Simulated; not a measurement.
## Single-point calculation, with input and output: Ba$_{2}$NCl

System: Ba$_{2}$NCl (R-3m, 4 atoms in the cell).
Method: DFT PBE, scalar-relativistic, plane waves, PAW, no spin polarisation.

The structure derives from a Materials Project entry.

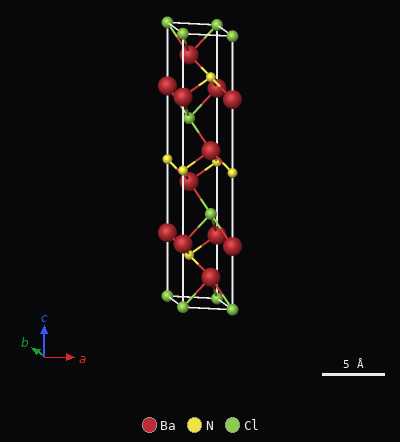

The structure (ball-and-stick view of the cell 3 times as large as that of the calculation, set on its symmetry axes, seen slightly off an axis). Near neighbours in the crystal (not all of them lie inside the picture): Ba has 3 Cl at 3.34 Å and 3 N at 2.81 Å; N has 6 Ba at 2.81 Å; Cl has 6 Ba at 3.34 Å.

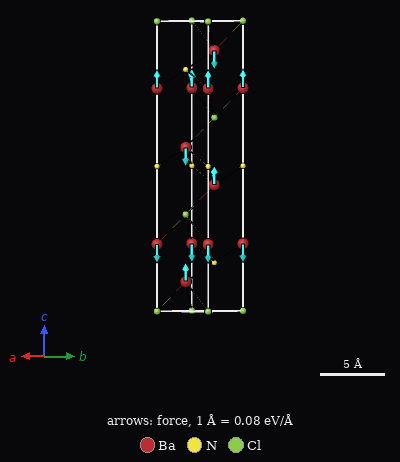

Forces on the atoms as teal arrows (ball-and-stick view of the cell 3 times as large as that of the calculation, set on its symmetry axes, seen at an oblique angle). The largest act on Ba1, Ba2 (0.13 eV/Å). Atoms are counted from 1 in the order of the input and aren't labelled in the picture. The geometry is not a stationary point of this energy.

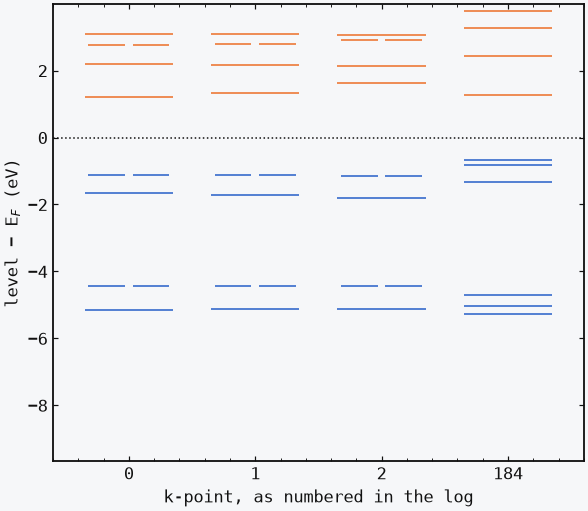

Kohn–Sham levels near the Fermi level (dotted) at the few k-points that the log prints; levels within 0.02 eV of each other stand side by side. Among these points the highest filled and lowest empty levels are 1.86 eV apart; the gap on the full mesh, 1.15 eV, has an edge at a point that isn't printed.

The input and output of the run follow.

Input file:
```yaml
crystal:
  lattice:
    - [-2.0661315993, 3.5786449051, 0.0]
    - [-4.1322631986, 0.0, 0.0]
    - [-2.0661315993, 1.192881635, 7.64794148]
  atoms:
    - { symbol: Ba, position: [0.76854418, 0.76854418, 0.69436746] }
    - { symbol: Ba, position: [0.23145582, 0.23145582, 0.30563254] }
    - { symbol: "N", position: [0.5, 0.5, 0.5] }
    - { symbol: Cl, position: [0.0, 0.0, 0.0] }
basis:
  ecutwfc: 420
  fft_grid_basis: typed
kpoints:
  mp_grid: { grid: [9, 9, 8] }
hamiltonian:
  xc: pbe
  pseudopotentials: { kind: paw }
scf:
  occupations: { method: gaussian, width: 0.05 }
  n_extra_bands: 6
output:
  forces: true
  stress: false
  eigenvalues: true
  bader: false
  write_density: false
  volumetric_format: npy
  band_densities:
    - { e_range: [-1.17, -0.56] }
    - { e_range: [0.56, 1.17] }
    - { e_range: [-1.94, -0.54] }
    - { e_range: [-5.41, -4.39] }
    - { e_range: [-10.58, -10.35] }
    - { e_range: [-13.38, -12.28] }
  dos:
    e_range: [-30, 8]
    de: 0.02
    method: { smearing: { sigma: 0.03, scheme: gaussian } }
    projected: { site_lists: { Ba: [Ba], Cl: [Cl], "N": ["N"] } }
checkpoint:
  read: start.run
  write: ck
  compress: false
  write_wavefunctions: false
  write_every: 100000
```

Run as:
```bash
dft run input.yaml --threads 1 --pin off --max-ram 2560MiB --backend cpu --events-out ev --progress --plain --runs-dir out
```

The program's output:
```
Warning: crystal.symmetry: narrowed to the stabiliser of the k-point mesh — unitary ops 12 → 4; excluded 8 operations that carry a point of the 9×9×8 mesh (shift [0, 0, 0]) off the mesh (the run samples exactly the mesh kpoints.mp_grid names, as under crystal.symmetry.detect: false, and its converged state has the mesh's symmetry, not the crystal's; ε∞, the Born charges and the force constants of a linear response (`dielectric:` by the response, `phonons.method: dfpt`) are averaged over those of the crystal's operations that the state keeps within a tolerance, where `mesh_tensors`, `unaveraged_element` or `gamma_mean_max_change_ev_ang2` stands beside them; a row that `dielectric.field_direction` solves alone is averaged likewise, with nothing beside; a Γ-centred mesh of equal divisions is mapped onto itself by every operation and keeps the whole group, as does a half-shifted one under kpoints.further_shifts: images)
scf.n_extra_bands = 6 over 16 filled bands (N_el = 32.0): the run solves 22 bands
Engine: dft, aarch64-unknown-linux-gnu
Pseudopotentials: kind: paw
Pseudopotential: Ba, paw, valence charge 10, recommended cutoff 420 eV (normal), Ba.paw
Pseudopotential: N, paw, valence charge 5, recommended cutoff 420 eV (normal), N.paw
Pseudopotential: Cl, paw, valence charge 7, recommended cutoff 420 eV (normal), Cl.paw
Functional definition: PBE
  parameter kappa = 0.804
  parameter beta = 0.06672455060314922
  exchange = pbe_x(kappa = kappa, mu = beta*pi^2/3)
  correlation = pbe_c(beta = beta)
Crystal: 4 atoms, lattice volume = 113.097 Å³
Basis set: ecut = 420 eV, 2197 PW (Γ), exchange–correlation on 60×60×108 points (8 copies of the dense FFT grid, shifted against one another)
Bands: 22, of which v1, the nominal top of the filled ones, is band 16 counted from 1 (15 counted from 0)
Symmetry: 4 space group operations
k-points: 185 of 648
Non-local potential: Ba, projectors of the file, l = 0: 3, l = 1: 2, l = 2: 2, l = 3: 2
Non-local potential: N, projectors of the file, l = 0: 2, l = 1: 2, l = 2: 1
Non-local potential: Cl, projectors of the file, l = 0: 2, l = 1: 2, l = 2: 2
PAW form: soft (Blöchl's): semilocal exchange-correlation on the pseudo side does not see the compensation charge
PAW one-centre angular grid: Ba, 194 points (default); XC on 64 Gauss nodes
PAW one-centre angular grid: N, 110 points (default); XC on 64 Gauss nodes
PAW one-centre angular grid: Cl, 110 points (default); XC on 64 Gauss nodes
Initial density: read from a saved state, or passed on in memory by an earlier SCF of this step, an earlier step, the calling program or the single point that the run made first
Stability of the state it starts from, as read at its close in the unpolarized treatment: not read negative (Ritz values of 1 − χ₀K, real part plus size of imaginary part, from 1.0 to 1.3, by its mixing steps under the symmetry group of the SCF that read it)
Initial wavefunctions: pseudopotential atomic-orbital guess
Functional: x = pbe(κ = 0.804, μ = 0.2195149727645171), c = pbe(β = 0.06672455060314922)
iter 1 solved again at ethr=3.49e-6 eV; its pass at ethr=3.10e-3 eV (dr2=1.12e-3 eV) is discarded
SCF iter   1: F=—  HF=-13367.942441 eV  |F-HF|=—  |Δ(HF+E_count)|=         —  Δρ=6.59e-6  dr2=1.09e-7  ethr=3.49e-6  ⟨swp⟩=2.1  Hψ=32056  notcnv=0
eigensolver tolerance schedule: the retry pair's looser diagonalisation over-reported the residual by 10293.51 of it (diagonalisation noise at an unbounded share of the residual, at the tolerance the schedule requests for it); recorded, not acted on — ethr = c·dr2/N_el stays at c = 1.0e-1
preconditioner: auto → Resta (q_TF=auto, 2.211 Å⁻¹)  ε∞=3.4  [insulator: Δε(μ)=1.146 eV  Ē_g=11.876 eV  σ=0.050 eV  W_gap=1.00  n_scr=22 (ndim 8)  ℏωp=18.5 eV  f_vac=0.013  D(μ)=0.00/eV (n_scr^D=0)  ε∞_Penn≈3.4]
SCF iter   2: F=—  HF=-13367.942443 eV  |F-HF|=—  |Δ(HF+E_count)|=   2.15e-6  Δρ=5.31e-6  dr2=4.49e-8  ethr=3.13e-10  ⟨swp⟩=5.5  Hψ=24593  notcnv=0
SCF iter   3: F=-13367.942443 eV  HF=-13367.942443 eV  |F-HF|=1.17e-8  |Δ(HF+E_count)|=   9.41e-9  Δρ=2.88e-6  dr2=1.67e-8  ethr=1.40e-10  ⟨swp⟩=2.0  Hψ=13109  notcnv=0
SCF 1 converged in 3 iterations: F = -13367.942443 eV  dr2 = 1.67e-8
  greatest PAW one-centre occupation: 0.955 electrons in one spin orbital (limit 2), on the Ba atom at site 1 (counted from 0), in its partial waves of l = 0
SCF converged after 3 iterations
Free energy (F): -13367.942443 eV
Harris-Foulkes:  -13367.942443 eV  (|F-HF|=1.17e-8)
Internal energy: -13367.942443 eV  (E = F + TS)
E sigma→0 (E₀):  -13367.942443 eV
Fermi energy:    8.349187 eV
--- Per-component energies (eV) ---
  E_band       = -87.346515
  E_kinetic    = 627.221640
  E_local      = -1018.777975  (includes V_loc(G=0)·N_el)
  E_nonlocal   = 188.392867
  E_hartree    = 337.237024
  E_xc         = -505.294372
  E_vxc        = -472.161817  (∫ρ·V_xc dr)
  E_paw        = -11237.440399  (= ΣΔE_a)
  E_vpaw       = -86.494469  (= ΣTr[D̂ρ^β])
  E_aug_tail   = 0.000175  (compensation charges beyond the density's cutoff)
  E_ewald      = -1759.281403
  E_smearing   = -0.000000  (= −TS)
  E_closure    = 0.000000  (closes the sum)
  Σ components = -13367.942443   (vs F -13367.942443, Δ=0.00e0)
--- Forces (eV/Å), atoms counted from 1 ---
  atom   1  Ba     0.00000181    -0.00000105    -0.12549349
  atom   2  Ba    -0.00000181     0.00000105     0.12549349
  atom   3  N      0.00000000     0.00000000    -0.00000000
  atom   4  Cl     0.00000000     0.00000000     0.00000000
  max |Σ_I F_I| component: 1.58e-30 eV/Å
--- Band table (eV; the first three rows and the last of 185) ---
  k-point 0: bands = ["-19.2636", "-19.1178", "-8.3859", "-5.3224", "-4.1600", "-4.1588", "-4.1588", "-4.0453", "-4.0453", "-2.1373", "3.2112", "3.9148", "3.9148", "6.6872", "7.2410", "7.2410", "9.5458", "10.5392", "11.1220", "11.1220", "11.4443", "12.3864"]
  k-point 1: bands = ["-19.2629", "-19.1186", "-8.3828", "-5.3474", "-4.1590", "-4.1590", "-4.1286", "-4.0452", "-4.0452", "-2.1466", "3.2127", "3.9165", "3.9165", "6.6457", "7.2299", "7.2299", "9.6687", "10.5204", "11.1568", "11.1568", "11.4413", "12.4671"]
  k-point 2: bands = ["-19.2611", "-19.1205", "-8.3751", "-5.4036", "-4.1594", "-4.1594", "-4.0563", "-4.0448", "-4.0448", "-2.1697", "3.2164", "3.9207", "3.9207", "6.5529", "7.2036", "7.2036", "9.9934", "10.4818", "11.2522", "11.2522", "11.4171", "12.6805"]
  k-point 184: bands = ["-19.1247", "-19.0871", "-8.2262", "-5.6152", "-4.9034", "-4.5568", "-4.3671", "-4.2353", "-4.1586", "-2.1276", "3.0780", "3.3268", "3.6476", "7.0192", "7.5154", "7.6815", "9.6315", "10.7971", "11.6239", "12.1423", "12.5348", "13.2056"]
--- Band densities, each state counted as filled ---
  window                                       electrons  max residual (eV)  cut levels
  e_range: [-1.17, -0.56]                       4.364198             1.8e-6           0
  e_range: [0.56, 1.17]                         0.530864             8.0e-5           0
  e_range: [-1.94, -0.54]                       6.000000             1.8e-6           0
  e_range: [-5.41, -4.39]                       6.000000             1.9e-6           0
  e_range: [-10.58, -10.35]                     2.000000             2.1e-6           0
  e_range: [-13.38, -12.28]                    10.000000             7.2e-7           0
```

Summary:

- outcome: converged
- space group (tolerance 0.01 Å): R-3m (166)
- electrons treated: 32
- free energy: −13367.9424 eV
- Fermi energy: 8.349 eV
- gap on the k-point mesh: 1.15 eV
- largest force (length of the vector): 0.125 eV/Å
- hardware: 1 thread of Arm Neoverse N1, 98 GiB of memory available, shared host
- wall time: 57 s
- peak memory: 0.6 GiB

The program warns: the k-point mesh lowers the symmetry that the run can use.
